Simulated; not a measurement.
# Quasiparticle gap of In2Se3 (layers cut from the bulk crystal), part 2 of 2

How far does one-shot GW move the PBE gap of In2Se3 (layers cut from the bulk crystal)?

PBE, then G0W0 on it, plane waves, PAW. Known limits of the many-body steps: not at the basis limit; coarse mesh for a sheet; no spin-orbit coupling.

So far. Step 3 (Bands along the symmetry lines): The gap is indirect, with the least direct gap 0.23 eV higher.

### Step 4. One-shot GW

G0W0 replaces the xc potential by the self-energy, built once from these orbitals. Only a window of levels is corrected, while the sums run over the empty bands that the input names.

This step: G0W0 on PBE, plane waves, PAW.

input.yaml

```yaml
crystal:
  lattice:
    - [3.964323945, 0.0008273117, 0.0]
    - [-1.9830464137, 3.4329536581, 0.0]
    - [0.0, 0.0, 36.1]
  atoms:
    - { symbol: Se, position: [0.3359206535, 0.6692659313, 0.4108861016] }
    - { symbol: In, position: [0.669242487, 0.335924984, 0.4484169093] }
    - { symbol: Se, position: [0.002670878, 0.002662688, 0.5] }
    - { symbol: In, position: [0.336099269, 0.669400392, 0.5515830907] }
    - { symbol: Se, position: [0.6694211025, 0.3360594447, 0.5891138984] }
  periodic: [true, true, false]
kpoints:
  mp_grid: { grid: [6, 6, 1] }
hamiltonian:
  xc: pbe
scf:
  occupations: { method: fixed }
  convergence: { dr2_threshold: 1.0e-10 }
gw:
  n_empty_bands: 798
  ecut_chi: 80.0
  qp_bands: [v2, c2]
  qp_kpoints: band_edges
  screening: { model: contour_deformation }
```

On the command line:

```
> dft run input.yaml --threads 3 --pin off --max-ram 92160MiB --backend cuda --events-out ev --progress --plain --runs-dir out --devices 1 --max-vram 13GiB  # rebuilt from the run's record
```

Numbers of over 12 decimals in the logs are rounded to 6 here.

Log:

```text
GPUs: using 1 of 1 available (devices: 1).
[...]
GPU FFT provider: cuFFT
GPU libraries: cuBLAS 13.8.2, cuFFT 12.4.0, cuSOLVER 12.3.4
Crystal: 5 atoms, lattice volume = 491.356 Å³
Basis set: ecut = 420 eV, 9721 PW (Γ)
Bands: 45, of which v1, the nominal top of the filled ones, is band 37 counted from 1 (36 counted from 0)
Symmetry: 2 space group operations
[...]
k-points: 20 of 36
[...]
GPU buffer pool allocated for 177147 grid points (all kernels)
[...]
SCF iter   1: F=—  HF=-27605.298367 eV  |F-HF|=—  |Δ(HF+E_count)|=         —  Δρ=6.55e-4  dr2=2.80e-3  ethr=1.77e-3  ⟨swp⟩=6.8  Hψ=3411  notcnv=0  defer=120
[...]
SCF iter  10: F=-27605.296869 eV  HF=-27605.296869 eV  |F-HF|=2.55e-11  |Δ(HF+E_count)|=  4.37e-11  Δρ=3.30e-8  dr2=6.31e-12  ethr=1.00e-12  ⟨swp⟩=3.0  Hψ=2096  notcnv=0
SCF 1 converged in 10 iterations: F = -27605.296869 eV  dr2 = 6.31e-12
[...]
the band table was solved once the SCF had ended and its energy, with any forces and stress, was formed, with the checks that follow a solve (4605 applications of the Hamiltonian). They found nothing against the state; the energy, forces and stress were not computed again (output.eigenvalues in the input reference)
[...]
G₀W₀ screening: q 1/20
[... further progress lines ...]
[...]
SCF converged after 10 iterations
Free energy (F): -27605.296869 eV
[...]
Internal energy: -27605.296869 eV  (E = F + TS)
E sigma→0 (E₀):  -27605.296869 eV
Fermi energy:    -6.157001 eV
[...]
--- Band table (eV; the first three rows and the last of 20) ---
  k-point 0: bands = [... 33 lower, -6.2915, -6.2911, -6.1994, -6.1989, -4.6428, -3.3209, -2.8535, -0.9567 (-0.9567°), ... 4 higher]
  k-point 1: bands = [... 33 lower, -7.0990, -6.6508, -6.5838, -6.1570, -3.6658, -3.3724, -1.8351, -0.9400 (-0.9400°), ... 4 higher]
  k-point 2: bands = [... 33 lower, -7.5167, -7.1035, -6.5181, -6.2919, -5.0493, -3.1065, -2.0783, -0.4147 (-0.4147°), ... 4 higher]
  k-point 19: bands = [... 33 lower, -7.9545, -7.3300, -6.4663, -6.3777, -5.6890, -3.3601, -2.2095, -0.6077, ... 4 higher]
  ° read free of the cell's end (the report's vacuum.weakly_bound_levels)
--- G₀W₀: contour deformation, 8 samples at zero and on the imaginary axis and 2 off it, 36 q-points, 798 empty bands' worth ---
  eigenvalues of the whole cell's RPA ε∞ on this k-mesh (on a slab, of 1 + 4πα/V) = 1.2234, 4.8714, 4.8717; static W/v taken at q = 0 is 0.395470
  gw.qp_kpoints: band_edges: 20 of 20 stored k-points solved, in 1 pass; an edge of the gap read off the rows below is read off those points alone
    ik  band        ε_KS         Σx   Σc(E_QP)       V_xc       Z   E_QP_lin       E_QP  E_QP is
     0    36     -6.1994   -18.0154     1.8041   -15.7962  0.6843    -6.6499    -6.6145  root
     0    37     -6.1989   -18.0156     1.8039   -15.7966  0.6844    -6.6493    -6.6139  root
     0    38     -4.6428   -11.0108    -2.7441   -14.0185  0.7137    -4.3712    -4.3791  root
     0    39     -3.3209   -10.0309    -3.6458   -14.0670  0.7188    -2.9070    -2.9306  root
     1    36     -6.5838   -17.5769     1.9501   -15.1922  0.6745    -7.0605    -7.0185  root
     1    37     -6.1570   -17.8259     1.7619   -15.6606  0.6862    -6.5915    -6.5603  root
     1    38     -3.6658   -11.4004    -3.2611   -15.0002  0.7006    -3.3119    -3.3270  root
     1    39     -3.3724   -10.3144    -3.6278   -14.2886  0.7053    -3.0107    -3.0261  root
     2    36     -6.5181   -17.2113     2.0148   -14.7591  0.6720    -6.9942    -6.9556  root
     2    37     -6.2919   -17.7604     1.8061   -15.5410  0.6844    -6.7352    -6.7053  root
     2    38     -5.0493   -10.2239    -2.9391   -13.3838  0.7132    -4.8234    -4.8285  root
     2    39     -3.1065   -10.3900    -3.8373   -14.6068  0.6972    -2.7056    -2.7270  root
     3    36     -6.4664   -17.3699     1.9997   -14.9346  0.6724    -6.9399    -6.9019  root
     3    37     -6.3776   -17.7533     1.8369   -15.4985  0.6824    -6.8262    -6.7955  root
     3    38     -5.6889   -10.5577    -2.5303   -13.2554  0.7112    -5.5189    -5.5215  root
     3    39     -3.3600    -9.7523    -3.7867   -13.8885  0.7034    -2.9925    -3.0105  root
     4    36     -6.5842   -17.5768     1.9501   -15.1920  0.6745    -7.0608    -7.0189  root
     4    37     -6.1572   -17.8254     1.7620   -15.6600  0.6862    -6.5918    -6.5606  root
     4    38     -3.6650   -11.4004    -3.2613   -15.0006  0.7006    -3.3111    -3.3262  root
     4    39     -3.3731   -10.3146    -3.6277   -14.2885  0.7053    -3.0114    -3.0268  root
     5    36     -6.9018   -17.0643     2.0484   -14.5754  0.6688    -7.3811    -7.3423  root
     5    37     -6.3473   -17.3410     1.9167   -14.9974  0.6785    -6.8085    -6.7741  root
     5    38     -3.7912   -11.2013    -3.3167   -14.8259  0.6984    -3.4712    -3.4834  root
     5    39     -3.2132   -11.0020    -3.7070   -15.0842  0.6954    -2.8175    -2.8380  root
     6    36     -7.0577   -16.7594     2.0820   -14.2400  0.6706    -7.5403    -7.4950  root
     6    37     -6.4504   -17.4668     1.9426   -15.0942  0.6765    -6.9159    -6.8803  root
     6    38     -4.5935   -11.0381    -2.9058   -14.1946  0.7062    -4.3358    -4.3428  root
     6    39     -3.1855   -10.6502    -3.7430   -14.7531  0.6924    -2.8072    -2.8257  root
     7    36     -7.0575   -16.7594     2.0820   -14.2400  0.6706    -7.5401    -7.4948  root
     7    37     -6.4505   -17.4667     1.9427   -15.0941  0.6765    -6.9160    -6.8804  root
     7    38     -4.5933   -11.0375    -2.9061   -14.1943  0.7062    -4.3356    -4.3426  root
     7    39     -3.1855   -10.6508    -3.7430   -14.7537  0.6925    -2.8071    -2.8256  root
     8    36     -6.9017   -17.0642     2.0484   -14.5752  0.6688    -7.3811    -7.3422  root
     8    37     -6.3473   -17.3409     1.9168   -14.9973  0.6785    -6.8085    -6.7741  root
     8    38     -3.7905   -11.2009    -3.3171   -14.8259  0.6984    -3.4704    -3.4826  root
     8    39     -3.2136   -11.0024    -3.7068   -15.0843  0.6954    -2.8179    -2.8384  root
     9    36     -6.5839   -17.5769     1.9501   -15.1922  0.6745    -7.0605    -7.0186  root
     9    37     -6.1571   -17.8257     1.7619   -15.6604  0.6862    -6.5916    -6.5604  root
     9    38     -3.6656   -11.4004    -3.2612   -15.0003  0.7006    -3.3116    -3.3268  root
     9    39     -3.3726   -10.3145    -3.6278   -14.2886  0.7053    -3.0109    -3.0263  root
[...]
17    36     -7.0576   -16.7592     2.0820   -14.2399  0.6706    -7.5402    -7.4950  root
    17    37     -6.4502   -17.4671     1.9425   -15.0947  0.6765    -6.9156    -6.8801  root
    17    38     -4.5942   -11.0380    -2.9055   -14.1941  0.7062    -4.3366    -4.3436  root
    17    39     -3.1854   -10.6500    -3.7431   -14.7530  0.6925    -2.8070    -2.8255  root
    18    36     -7.0577   -16.7593     2.0820   -14.2400  0.6706    -7.5403    -7.4950  root
    18    37     -6.4503   -17.4669     1.9426   -15.0944  0.6765    -6.9158    -6.8802  root
    18    38     -4.5937   -11.0382    -2.9057   -14.1945  0.7062    -4.3361    -4.3431  root
    18    39     -3.1855   -10.6500    -3.7431   -14.7530  0.6925    -2.8071    -2.8256  root
    19    36     -6.4663   -17.3700     1.9996   -14.9348  0.6724    -6.9398    -6.9019  root
    19    37     -6.3777   -17.7532     1.8370   -15.4983  0.6824    -6.8262    -6.7956  root
    19    38     -5.6890   -10.5577    -2.5302   -13.2553  0.7112    -5.5190    -5.5216  root
    19    39     -3.3601    -9.7522    -3.7867   -13.8884  0.7034    -2.9926    -3.0106  root
```

Elapsed: 4.3 min, on 1 × NVIDIA H100 80GB HBM3 (shared by 6 runs) with 3 threads of AMD EPYC 7R13 (Zen 3), shared host; peak memory 6.3 GiB.

This step gave:

| Property | Result |
| --- | --- |
| bands summed | 835 |
| plane waves in the screening matrix | 767 |
| q-points in the mesh | 36 |
| G0W0 gap on the mesh | 1.038 eV |
| k of the valence top | 0, 0.1667, 0 |
| k of the conduction bottom | -0.5, 0, 0 |
| starting gap on the mesh | 0.4677 eV |
| Z at the valence top | 0.6862 |
| Z at the conduction bottom | 0.7112 |
| least direct G0W0 gap on the computed points | 1.274 eV |

The gap on the mesh goes from 0.47 eV to 1.04 eV, a correction of +0.57 eV. Between the two edge states, bare exchange in place of the xc potential would open the gap by 4.86 eV, and correlation takes back 4.29 eV.

Limits: finite bands, cutoff and mesh; coarse mesh for a sheet; no spin-orbit coupling. v1 is the top filled band, c1 the lowest empty one. The levels before and after the correction (eV, zero at the valence-band top of each column):

```csv
,conduction bottom,valence top
Kohn-Sham,0.47,0.00
G0W0,1.04,0.00
```

```csv
,level,occupation,energy (eV)
Kohn-Sham,(0 0.167 0) v2,2,-0.427
Kohn-Sham,(0 0.167 0) v1,2,0.000
Kohn-Sham,(0 0.167 0) c1,0,2.491
Kohn-Sham,(0 0.167 0) c2,0,2.785
Kohn-Sham,(-0.5 0 0) v2,2,-0.309
Kohn-Sham,(-0.5 0 0) v1,2,-0.221
Kohn-Sham,(-0.5 0 0) c1,0,0.468
Kohn-Sham,(-0.5 0 0) c2,0,2.797
G0W0,(0 0.167 0) v2,2,-0.458
G0W0,(0 0.167 0) v1,2,0.000
G0W0,(0 0.167 0) c1,0,3.233
G0W0,(0 0.167 0) c2,0,3.534
G0W0,(-0.5 0 0) v2,2,-0.341
G0W0,(-0.5 0 0) v1,2,-0.236
G0W0,(-0.5 0 0) c1,0,1.038
G0W0,(-0.5 0 0) c2,0,3.549
```

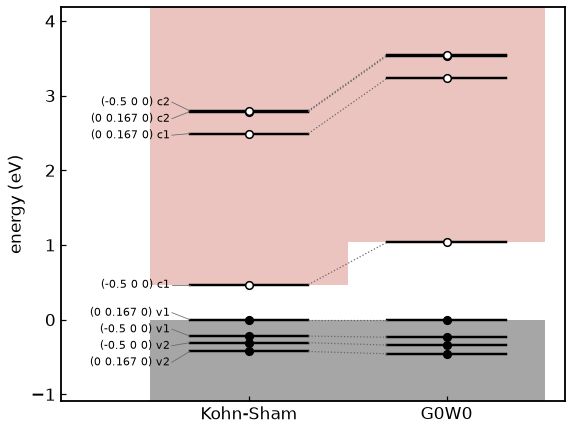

Levels before and after the correction. Shaded: valence and conduction bands. Filled marks are occupied levels, open marks empty ones.

The parts of the quasiparticle energy at the two band edges (eV; QP = start + Σx + Σc − Vxc):

```csv
run,edge,start,Σx,Σc,Vxc,Z,QP
G0W0,valence top,-6.16,-17.83,1.76,-15.66,0.69,-6.56
G0W0,conduction bottom,-5.69,-10.56,-2.53,-13.26,0.71,-5.52
```

The mesh misses an edge: the PBE gap is 0.47 eV on it and 0.46 eV over path and its own mesh together. Taking the shift of +0.57 eV as rigid gives 1.03 eV for the zone.

### Step 5. Spin-orbit coupling

Spin-orbit coupling can split or shift the edges; a non-collinear run measures by how much.

This step: DFT, PBE with spin-orbit coupling, plane waves, PAW.

input.yaml, the sections that differ from step 4:

```yaml
kpoints:
  mp_grid: { grid: [6, 6, 1] }
  band_path:
    path:
      - [0, 0, 0]
      - [0.5, 0, 0]
      - [0.3333333333333, 0.3333333333333, 0]
      - [0, 0, 0]
    npoints: 10
scf:
  occupations: { method: fermi_dirac, width: 0.02 }
  n_extra_bands: 10
magnetization:
  noncollinear: true
  spin_orbit: true
output:
  eigenvalues: true
  forces: true
  stress: true
# crystal, hamiltonian: as in step 4
# gw: removed
```

Log:

```text
[...]
GPUs: using 1 of 1 available (devices: 1).
[...]
non-collinear run that drives no moment, with spin-orbit: no starting moment large enough to seed its density (crystal.atoms[].spin), no starting occupations that ask for one, no magnetisation constraint and no magnetic field, so the semilocal B_xc is pinned to zero
[...]
GPU FFT provider: cuFFT
GPU libraries: cuBLAS 13.8.2, cuFFT 12.4.0, cuSOLVER 12.3.4
Crystal: 5 atoms, lattice volume = 491.356 Å³
Basis set: ecut = 420 eV, 9721 PW (Γ), exchange–correlation on 54×54×486 points (8 copies of the dense FFT grid, shifted against one another)
Bands: 84, of which v1, the nominal top of the filled ones, is band 74 counted from 1 (73 counted from 0)
Symmetry: 2 space group operations + 2 with time reversal
[...]
k-points: 20 of 36
Projection manifold: j_resolved (fully-relativistic pseudo-atomic orbitals)
[...]
GPU buffer pool allocated for 177147 grid points (all kernels)
[...]
SCF iter   1: F=—  HF=-27610.358846 eV  |F-HF|=—  |Δ(HF+E_count)|=         —  Δρ=1.71e-2  dr2=2.60e0  dr2_m=0.00e0 (ungated)  ethr=3.10e-3  |M|=0.00e0 ∫|m|=0.00e0 μB  |m|>n=0.0e0 m-floor=0.0e0 τ_xc=0.0e0  β_m=0.30  ⟨swp⟩=12.7  Hψ=5494  notcnv=0
[...]
spin=Noncollinear: Resta preconditioning applied to the charge; magnetization (m_x, m_y, m_z) channels mix plain (no charge-response kernel on spin).
[...]
SCF converged after 9 iterations
Magnetization: |M| = 0.0000 μB,  M = (+0.0000, +0.0000, +0.0000) μB
Absolute magnetization: 0.0000 μB (∫|m|)
  site 0: m = (+0.0000, +0.0000, +0.0000) μB, |m| = 0.0000 μB  (R = 1.10 Å)
  site 1: m = (+0.0000, +0.0000, +0.0000) μB, |m| = 0.0000 μB  (R = 1.10 Å)
  site 2: m = (+0.0000, +0.0000, +0.0000) μB, |m| = 0.0000 μB  (R = 1.22 Å)
  site 3: m = (+0.0000, +0.0000, +0.0000) μB, |m| = 0.0000 μB  (R = 1.10 Å)
  site 4: m = (+0.0000, +0.0000, +0.0000) μB, |m| = 0.0000 μB  (R = 1.10 Å)
Free energy (F): -27609.633257 eV
[...]
Internal energy: -27609.633254 eV  (E = F + TS)
E sigma→0 (E₀):  -27609.633256 eV
Entropy (-TS):   -0.000003 eV (-0.001 meV/atom)
Fermi energy:    -5.880986 eV
[...]
--- Forces (eV/Å), atoms counted from 1 ---
  atom   1  Se     0.00008082     0.00009853    -0.10284902
  atom   2  In     0.00012344     0.00011642    -0.06430729
  atom   3  Se     0.00000000     0.00000000     0.00000000
  atom   4  In    -0.00012344    -0.00011642     0.06430729
  atom   5  Se    -0.00008082    -0.00009853     0.10284902
  max |Σ_I F_I| component: 1.36e-20 eV/Å
--- 2D stress c σ (N/m, compression-positive) ---
        1.710480       0.001172       0.000000
        0.001172       1.708225       0.000000
        0.000000       0.000000       0.000000
  P = ½ c Tr σ = 1.7094 N/m
--- Band table (eV; the first three rows and the last of 20) ---
  k-point 0: bands = [... 70 lower, -6.1447, -6.1447, -6.0622, -6.0622, -4.6266, -4.6266, -3.3142, -3.3142, ... 6 higher]
  k-point 1: bands = [... 70 lower, -6.5046, -6.5046, -6.1406, -6.1406, -3.6575, -3.6575, -3.3678, -3.3678, ... 6 higher]
  k-point 2: bands = [... 70 lower, -6.5540, -6.5540, -6.2446, -6.2446, -5.0436, -5.0436, -3.0977, -3.0977, ... 6 higher]
  k-point 19: bands = [... 70 lower, -6.5530, -6.5530, -6.2899, -6.2899, -5.6803, -5.6803, -3.3502, -3.3502, ... 6 higher]
```

The job ended after 19 s (1 × NVIDIA H100 80GB HBM3 (shared by 6 runs) with 3 threads; peak memory 2 GiB).

Numbers from this step:

- filled bands: 74
- gap: 0.3816 eV
- valence top at: Γ
- conduction bottom at: M
- least direct gap: 0.6094 eV
- cell height: 36.1 Å
- thickness between outer atoms: 6.434 Å
- ionisation potential (top face): 6.062 eV
- electron affinity (top face): 5.681 eV

The gap stands −0.08 eV against PBE, and the valence top moves to Γ.

With spin-orbit coupling the PBE gap goes from 0.463 eV to 0.382 eV, a change of −0.082 eV, read at the same corners and edge points and on the mesh. Added to the G0W0 gap, 1.034 eV (1.038 eV on the mesh, less 0.004 eV for edges off it), it gives 0.952 eV.

### Step 6. Results

```yaml
pbe_gap: 0.46 eV, indirect
g0w0_gap_on_the_mesh: 1.04 eV, from k = (0.000, 0.167, 0.000) to k = (-0.500, 0.000, 0.000)
g0w0_gap_over_the_zone_rigid_shift: 1.03 eV
with_the_spin_orbit_change: 0.95 eV
gw_settings: 6×6×1 mesh, 798 empty bands, screening to 80 eV
known_limits: not at the basis limit; coarse mesh for a sheet
```

What this shows: The correction moves the gap on the mesh from 0.47 eV to 1.04 eV (+0.57 eV): the valence edge shifts by −0.40 eV and the conduction edge by +0.17 eV on the run's own scale; in a sheet such absolute shifts are far from their band limit. Z is 0.69 and 0.71 at the edges. The GW step took 4.3 min, about 19 times the 14 s of the PBE step. Bands and cutoff are finite, so the gap is not at the basis limit. The miss can reach some tenths of an eV and take either sign; the mesh is an error of its own. The coupling also moves a band edge to another k point, so its change of the gap does not carry over to G0W0 exactly. The mesh in the plane is coarse for a sheet; gap and any exciton binding can still move on denser ones.

[Paths, hosts, dates, memory and timing lines, banners, echoed tables and standing remarks are left out of the program output.]

[Logs are printed without paths, hosts, clocks, repeated set-up lines and the standing remarks that a program may print on its own settings, such as how far it seeks lower states.]

[Runs of the session that timed out or met a known fault of the program may be left out.]

[Cells called generated may have been cut or substituted from an entry of the Crystallography Open Database or the Materials Project.]

[Hosts, paths, dates, database ids (printed as entryN), source tags and the programs' standing remarks are cut or masked in the printed files.]
